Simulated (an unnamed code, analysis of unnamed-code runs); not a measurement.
# Formation energy and levels of the substitutional impurity La_Li in Li2ZnCl4 (Fd-3m)

Wanted: the transition levels of a substitutional impurity in Li2ZnCl4 (Fd-3m), from a cell of 56 host atoms with 1 Li taken out and 1 La put in.

Main program and level: unnamed code; place-levels on PBEsol runs: charge-transition levels and formation energies with image-charge correction and potential alignment at the atomic sites; PAW set soft_1.

## (1) Starting point

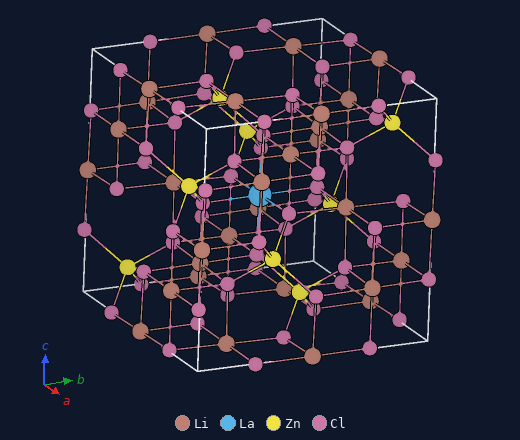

Start, viewed slightly off an axis; lithium pink, lanthanum blue, zinc yellow, chlorine pink. Some periodic images of atoms are drawn too.

The cell holds 56 atoms: 15 Li, 1 La, 8 Zn and 32 Cl. Cell: a = 10.232 Å, b = 10.232 Å, c = 10.232 Å, α = 90.0°, β = 90.0°, γ = 90.0°. It derives from Li2ZnCl4 (space group Fd-3m). Nearest the centre at fractional (0.625, 0.625, 0.625): La12 at 0.00 Å, Cl26 at 2.52 Å, Cl51 at 2.52 Å, Cl48 at 2.52 Å, Cl56 at 2.52 Å, Cl40 at 2.52 Å, Cl44 at 2.52 Å, Li1 at 3.62 Å.

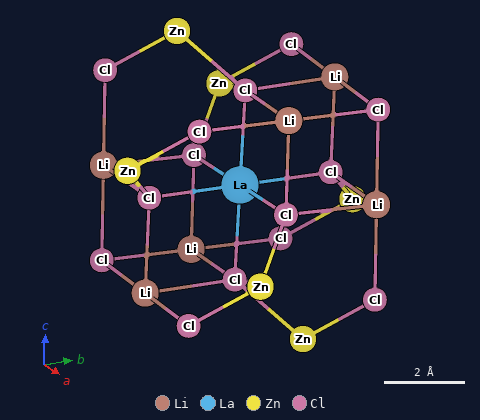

The atoms within 5 Å of the centre.

Screening for the image-charge correction: ε∞ = 3.24, ε0 = 8.04, from a response run on this crystal (DFPT, PBEsol) at that run's own cell.

The cell's shortest repeat is 10.2 Å.

## (2) What was run first

A transition level is the Fermi level at which two charge states cost the same, so each charge needs its own total energy, at its own relaxed structure.

Random displacements of about 0.05 Å break the site symmetry at the start, so that the relaxation can reach a distorted minimum if there is one. Forces are taken at the zone centre alone. The cell holds 1 electron fewer than the neutral one, with a uniform background that keeps it neutral on the whole. The electron count is odd, so at least one spin is unpaired; this run locks the moment at 1 μB.

The sampling was tested on the host first: at the k-points planned (1x1x1 Gamma-centred) its energy lies 0.006 eV an atom from the dense-mesh value, under the bound of 0.02 eV set for this test; that bounds the host's error, not the defect's.

One state's input; the others differ in charge, spin, start and seed, and in occupations where the table says so.

qp1_M1.relax_smeared/input.yaml reads:

```yaml
crystal:
  lattice:
    - [10.23227833, 0.0, 0.0]
    - [0.0, 10.23227833, 0.0]
    - [0.0, 0.0, 10.23227833]
  atoms:
    - { symbol: Li, position: [0.375, 0.375, 0.625] }
    - { symbol: Li, position: [0.375, 0.875, 0.125] }
[... 1 atom line left out ...]
    - { symbol: Li, position: [0.875, 0.875, 0.625] }
[... 1 atom line left out ...]
    - { symbol: Li, position: [0.375, 0.625, 0.375] }
[... 1 atom line left out ...]
    - { symbol: Li, position: [0.875, 0.625, 0.875] }
[... 3 atom lines left out ...]
    - { symbol: Li, position: [0.625, 0.625, 0.625] }
[... 2 atom lines left out ...]
    - { symbol: Li, position: [0.625, 0.375, 0.375] }
    - { symbol: Li, position: [0.625, 0.875, 0.875] }
[... 1 atom line left out ...]
    - { symbol: Zn, position: [0.0, 0.5, 0.5] }
    - { symbol: Zn, position: [0.5, 0.0, 0.5] }
    - { symbol: Zn, position: [0.5, 0.5, 0.0] }
[... 1 atom line left out ...]
    - { symbol: Zn, position: [0.25, 0.75, 0.75] }
    - { symbol: Zn, position: [0.75, 0.25, 0.75] }
    - { symbol: Zn, position: [0.75, 0.75, 0.25] }
[... 1 atom line left out ...]
    - { symbol: Cl, position: [0.37837204, 0.62162796, 0.62162796] }
[... 6 atom lines left out ...]
    - { symbol: Cl, position: [0.37837204, 0.37837204, 0.37837204] }
[... 6 atom lines left out ...]
    - { symbol: Cl, position: [0.87162796, 0.62837204, 0.62837204] }
[... 3 atom lines left out ...]
    - { symbol: Cl, position: [0.62837204, 0.87162796, 0.62837204] }
[... 3 atom lines left out ...]
    - { symbol: Cl, position: [0.62837204, 0.62837204, 0.87162796] }
[... 2 atom lines left out ...]
    - { symbol: Cl, position: [0.62162796, 0.37837204, 0.62162796] }
[... 4 atom lines left out ...]
    - { symbol: Cl, position: [0.62162796, 0.62162796, 0.37837204] }
  supercell: [1, 1, 1]
  defects: [{ substitution: { at: 11, symbol: La } }]
total_charge: 1
basis:
  ecutwfc: 420
  xc_grid: 2
hamiltonian:
  xc: pbesol
  pseudopotentials: { kind: paw, paw: { folder: soft_1 }, xc_functional: pbe }
kpoints:
  mp_grid: { grid: [1, 1, 1] }
magnetization:
  spin_polarized: true
  initial_magnetization: 1
  spin_locking: { lock_magnetization: hard }
scf:
  occupations: { method: fermi_dirac, width: 0.01 }
  max_iter: 80
output:
  forces: true
  charged_corrections: { epsilon: 3.24, static_epsilon: 8.04 }
relax:
  f_tol: 0.01
  max_steps: 80
  random_displacement: { amplitude: 0.05, seed: 8428 }
checkpoint:
  write: "../qp1_M1.relax_smeared.run"
  compress: false
  write_wavefunctions: true
  write_every: 100000
```

Run with:

```console
dft run input.yaml --threads 4 --pin off --max-ram 7536MiB --backend cpu --events-out ev --progress --plain --runs-dir out
```

The run of this state that the levels use, under PBEsol:

qp1_M1.point/input.yaml reads:

```yaml
crystal:
  checkpoint: "../qp1_M1.relax_smeared.run"
  host: checkpoint
total_charge: 1
basis:
  ecutwfc: 420
  xc_grid: 2
hamiltonian:
  xc: pbesol
  pseudopotentials: { kind: paw, paw: { folder: soft_1 }, xc_functional: pbe }
kpoints:
  mp_grid: { grid: [1, 1, 1] }
magnetization:
  spin_polarized: true
  initial_magnetization: 1
  spin_locking: { lock_magnetization: hard }
scf:
  occupations: { method: fermi_dirac, width: 0.01 }
  max_iter: 80
output:
  forces: true
  eigenvalues: true
  charged_corrections:
    epsilon: 3.24
    static_epsilon: 8.04
    defect_position: [0.625, 0.625, 0.625]
  eigenstates: { localisation: true }
  populations: true
  efg: {}
  band_densities: [{ bands: [v1, v1] }, { bands: [c1, c1] }]
  write_density: true
  write_potential: true
  volumetric_format: npy
  elf: true
checkpoint:
  read: "../qp1_M1.relax_smeared.run"
  write: "../qp1_M1.point.run"
  compress: false
  write_wavefunctions: false
  write_every: 100000
```

Relaxations under PBEsol at the zone centre alone; times on 4 threads of Arm Neoverse V1, shared host:

```csv
charge,moment (μB),occupations,outcome,steps,largest displacement against the far atoms (Å),time
+1,1,fermi-dirac,converged,6,0.23,1.7 min
+2,0,fermi-dirac,converged,6,0.24,44 s
```

Single points under PBEsol at the zone centre alone; times on 4 threads of Arm Neoverse V1, shared host:

```csv
charge,moment (μB),occupations,outcome,time
+1,1,fermi-dirac,converged,19 s
+2,0,fermi-dirac,converged,6.5 s
```

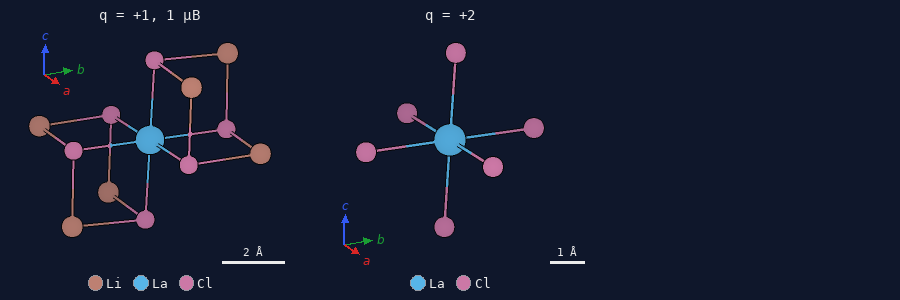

The structures near the centre after relaxation with PBEsol, by charge.

Distances (Å) from La12 to the nearest atoms after relaxation with PBEsol:

```csv
charge,moment (μB),1.,2.,3.,4.,5.,6.
+1,1,Cl 2.75,Cl 2.75,Cl 2.75,Cl 2.75,Cl 2.75,Cl 2.75
+2,0,Cl 2.75,Cl 2.75,Cl 2.75,Cl 2.75,Cl 2.75,Cl 2.75
```

## (3) Levels against the band edges, PBEsol

A charged cell interacts with its images and the background, and its potential has another zero than the host's. place-levels removes the first by a point-charge model, screened by the static dielectric constant since the ions have relaxed around the charge, and the second by comparing potentials at atoms far from the defect.

The host is a run of the defect-free crystal in the same cutoffs, grids and k-points, so that basis and sampling errors cancel in part in the differences. Its band edges come from a run of the primitive cell that searches the zone for them. Chemical potentials are energies per atom of Li (bcc) and La (dhcp), run with the same functional and cutoff.

levels.point.yaml reads:

```yaml
host:
  run: host.point.run
  levels_from: { run: edges.point.run }
states: [qp1_M1.point.run, qp2.point.run]
geometry_from:
  qp1_M1.point.run: qp1_M1.relax_smeared.run
  qp2.point.run: qp2.relax_smeared.run
  host.point.run: host.relax.run
chemical_potentials:
  Li:
    energy: -202.997011
    dataset: <sha256 of the dataset>
  La:
    energy: -6161.471795
    dataset: "<sha256 of the dataset>"
epsilon: 3.24
static_epsilon: 8.04
vertical:
  - { from: qp1_M1.point.run, to: qp1_M1.point_neutral.run }
  - { from: qp2.point.run, to: qp2.point_neutral.run }
```

Run with:

```console
dft place-levels levels.point.yaml -- --threads 4 --pin off --max-ram 7536MiB
```

Numbers of over 12 decimals in the logs are rounded to 6 here.

Log:

```text
[... repeated set-up lines and file paths are left out, and long positions are rounded to six places ...]
(+2/+1) 3.203 eV above the valence edge, 0.989 eV under the conduction edge
formation energy of charge +2: -5.528 eV with the Fermi level at the valence edge
formation energy of charge +1: -2.325 eV with the Fermi level at the valence edge
vertical +1 to 0: no energy, since no alignment is typed
  the change from vertical[0].from (qp1_M1.point.run) to vertical[0].to (qp1_M1.point_neutral.run): by its potential at epsilon 3.24 it stands at 0.625 0.624 0.626, with an rms radius of about 6.1 Å (3.5 3.5 3.5 Å across the planes of the cell's vectors); [...]
vertical +2 to 0: no energy, since no alignment is typed
  the change from vertical[1].from (qp2.point.run) to vertical[1].to (qp2.point_neutral.run): by its potential at epsilon 3.24 it stands at 0.624 0.624 0.624, with an rms radius of about 5.2 Å (3.0 3.0 3.0 Å across the planes of the cell's vectors); [...]
  edges by pbesol of host.levels_from (edges.point.run), its mesh sampled to repeats of 36.18 Å (the valence edge -0.009 eV and the conduction edge -0.003 eV from those of the host's own run), gap 4.193 eV; the host is sampled to repeats of 10.23 Å
  the defect's cells are sampled to repeats of 10.23 Å, like sampling
  charge +2: -69494.6993 eV with its correction of +1.774 eV, at epsilon 8.04, aligned at sites: +0.3902 eV, mean over 29 atomic sites at or beyond 5.12 Å from the defect at [0.6250, 0.6250, 0.6250], with +0.000000 for the charge's moments and without [...]
  charge +1: -69489.3357 eV with its correction of +0.708 eV, at epsilon 8.04, aligned at sites: +0.4600 eV, mean over 29 atomic sites at or beyond 5.12 Å from the defect at [0.6250, 0.6250, 0.6250], with -0.000000 for the charge's moments and without [...]
  of states[1] (qp2.point.run): it parts from the run at its places by a charge that spreads by about 3 Å along one vector (1.8 Å or more is wide), by its potential at epsilon 3.24, taken for that of held ions (one typed too small widens it), where the cell [...]
  of states[0] (qp1_M1.point.run): it parts from the run at its places by a charge that spreads by about 3.5 Å along one vector (1.8 Å or more is wide), by its potential at epsilon 3.24, taken for that of held ions (one typed too small widens it), where the [...]
  of vertical[0].from (qp1_M1.point.run): its only k-point is the zone centre, where a defect's energies can be off by tenths of an eV or more: see "From the zone centre to a mesh" in the quickstart; stability_check_not_made; [...]
  of vertical[0].to (qp1_M1.point_neutral.run): its only k-point is the zone centre, where a defect's energies can be off by tenths of an eV or more: see "From the zone centre to a mesh" in the quickstart
  of vertical[1].from (qp2.point.run): its only k-point is the zone centre, where a defect's energies can be off by tenths of an eV or more: see "From the zone centre to a mesh" in the quickstart; [...]
  of vertical[1].to (qp2.point_neutral.run): its only k-point is the zone centre, where a defect's energies can be off by tenths of an eV or more: see "From the zone centre to a mesh" in the quickstart
```

It took 0.32 s on 4 threads of Arm Neoverse V1, shared host.

Levels between the charges placed, in eV above the valence top:

```csv
,gap (eV),(+2/+1)
PBEsol,4.19,3.20
```

Corrections by state:

```csv
charge,moment (μB),image terms and alignment (eV),band filling (eV),ε used,"over the lowest of its charge, as the program ranks them, band filling apart (eV)"
+2,0.0,1.774,-,8.04,0.000
+1,1.0,0.708,-,8.04,0.000
```

The charged structures listed were also run neutral, and place-levels reads from each pair, by the potential or the spins, how wide the charge is by which they differ; that can be the carrier of either run.

```csv
charge,rms radius (Å),spread where it is widest against the cell (Å),wide from (Å),reading
+2,5.2,3.02,1.77,wide
+1,6.1,3.50,1.77,wide
```

The neutral runs of these pairs need not share the spin of the lowest neutral state, and very wide values only mean spread over the cell.

From the program's caveats on the states, each cut to its opening words:

- charge +2: it parts from the run at its places by a charge that spreads by about 3 Å along one vector (1.8 Å or more is wide), by its potential at epsilon 3.24, taken for [...]
- charge +2, +1 (1 μB): its only k-point is the zone centre, where a defect's energies can be off by tenths of an eV or more
- charge +1 (1 μB): it parts from the run at its places by a charge that spreads by about 3.5 Å along one vector (1.8 Å or more is wide), by its potential at epsilon 3.24, taken [...]
- charge +1 (1 μB): its alignment with the host at atomic sites is doubtful: the mean over the far sites moves by -0.0661 eV from their farther parts to their nearer, more than [...]
- charge +1 (1 μB): flagged: stability check not made

Chemical potentials of the elements' reference phases, run alike. Formation energies (elemental references), with the Fermi level at the valence top and at the conduction bottom (gap 4.19 eV):

```csv
charge,at valence top (eV),at conduction bottom (eV),correction included (eV)
+2,-5.53,2.86,1.77
+1,-2.32,1.87,0.71
```

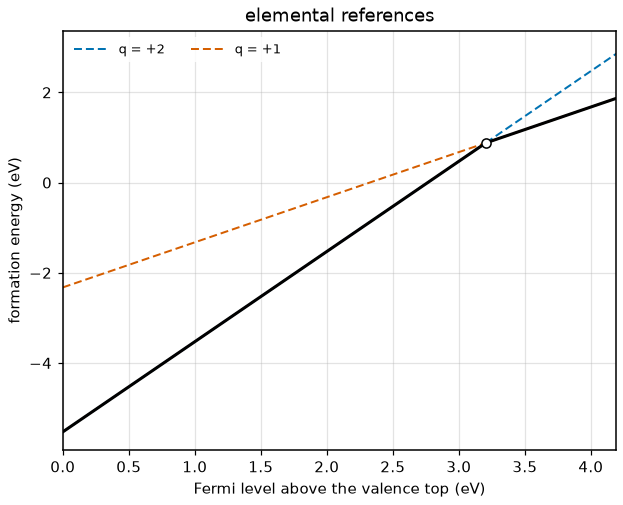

Formation energy against Fermi level; the thick line follows the lowest charge state and circles mark the transition levels.

## (4) Outcome

```json
{
  "gap of the host": "4.19 eV (PBEsol)",
  "level (plus 2/plus 1)": "3.20 eV above the valence top",
  "lowest of the charges placed, just above the valence top (0.02 eV)": "+2",
  "lowest of the charges placed, just below the conduction bottom (0.02 eV)": "+1",
  "lowest formation energy at mid-gap of the charges run, elemental references": "-1.34 eV"
}
```

Of the charges placed (+1 and +2), the lowest changes at 3.20 eV (+2/+1) above the valence top, in a gap of 4.19 eV. (+2/+1) lies nearer to a band edge than the share of the finite-size correction in it (1.07 eV), and that correction holds for a localised charge alone. Charges above +2 and below +1 were not placed, so these runs say nothing of levels that involve them. States placed: +2 at 0 μB; +1 at 1 μB. Other spin states or structures, where not listed, weren't placed. Corrections reach 1.8 eV, so the cell is small for these charges and their levels are rough. La is taken at its element; compounds, which aren't counted here, bound the chemical potentials and would shift these formation energies. The program doubts the alignment of potentials for at least one state, a sign that the cell is small. Keep in mind: sampling at the zone centre alone can move energies of charged and open-shell states by tenths of an eV or more in cells of this size; PBEsol makes the gap too small and tends to spread out bound carriers; where a gas molecule sets a chemical potential or the host's formation energy, its binding is uncorrected; spin–orbit coupling, which can matter with heavy atoms, is left out.

[Logs are printed without paths, hosts, clocks, repeated set-up lines and the standing remarks that a program may print on its own settings, such as how far it seeks lower states.]

[Hosts, paths, dates, database ids (printed as entryN), source tags and the programs' standing remarks are cut or masked in the printed files.]

[Where a table of states has a column of steps, it counts the stored structures, which are thinned; the runs took as many ionic steps or more.]

[A defect's name tells the site on which it was built; relaxed atoms can leave that site.]

[For some hosts the program warned that the k-mesh of the response run may be too coarse for force constants and the static dielectric constant; such warnings are not shown here.]
